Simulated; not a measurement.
## SiC (Moissanite 3C, F-43m): in-plane stress against strain, fitted and tested on a withheld row

System: SiC (Moissanite 3C, F-43m), 1 C and 1 Si in the cell. From the study “SiC (Moissanite 3C, F-43m) under biaxial strain in the (001) plane”.

Method: DFT PBE, scalar-relativistic, plane waves, PAW; PAW set soft_1. Settings shared by all rows: cutoff 420 eV. Only the zone centre was solved, so an instability at another wavevector cannot show here.

Stress is positive in compression; energies are extrapolated to zero smearing, and E0 is that at rest; the axis is the normal of the plane; the edges not held and the atoms are relaxed in each cell.

The table, with one value held back:

| strain (%) | in-plane stress (GPa) |
| --- | --- |
| -4 | 19.61 |
| -3 | 14.20 |
| -2 | 9.14 |
| -1 | 4.41 |
| 0 | 0.00 |
| 1 | ? |
| 2 | -7.97 |
| 3 | -11.57 |
| 4 | -14.94 |

**Question.** What in-plane stress should the row at strain = 1 % hold? Fit a suitable law to the other rows.

**Law.** Hooke's law makes the stress proportional to the strain at first, and higher-order elasticity bends the line, so a cubic is fitted; stress is positive in compression. In symbols, σ = c0 + c1 x + c2 x² + c3 x³, x in %, with in-plane stress in GPa.

**Fit.** Least squares on 8 rows gives c0 = -1.0706e-4, c1 = -4.2636, c2 = 0.146 and c3 = -0.0034505.

| strain (%) | computed | fit | computed − fit |
| --- | --- | --- | --- |
| -4 | 19.61 | 19.611 | -0.001 |
| -3 | 14.20 | 14.198 | 0.002 |
| -2 | 9.14 | 9.139 | 0.001 |
| -1 | 4.41 | 4.413 | -0.003 |
| 0 | 0.00 | 0.000 | 0.000 |
| 2 | -7.97 | -7.971 | 0.001 |
| 3 | -11.57 | -11.570 | 0.000 |
| 4 | -14.94 | -14.939 | -0.001 |

The slope at zero strain gives a biaxial modulus of −100 c1 = 426 GPa in the (001) plane.

**Prediction.** At strain = 1 % the law predicts -4.121 GPa. The computed value is -4.12 GPa, within one unit of its last digit of the prediction. The row lies between fitted rows, so this is an interpolation. The miss is of the size of the rounding of the printed values.

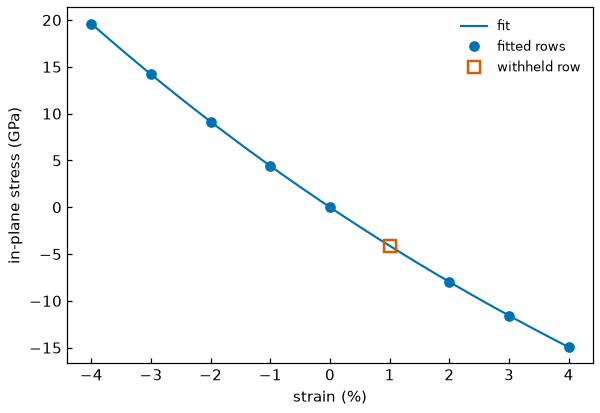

The rows, the fitted law and the withheld row.

Measured cost of this study's runs, whether or not they are used above (PBE, SiC, 2 atoms, cutoff 420 eV), all on 4 threads of Arm Neoverse V1, shared host:

| run | k-mesh | runs | wall time |
| --- | --- | --- | --- |
| cell relaxation | 10×10×10 | 1 | 2.5 s |
| cell relaxation | 12×12×12 | 9 | 1.3 to 6.2 s each |
| DFPT phonons | 12×12×12 | 9 | 11 to 34 s each |

[Hosts, paths, dates, database ids (printed as entryN), source tags and the programs' standing remarks are cut or masked in the printed files.]
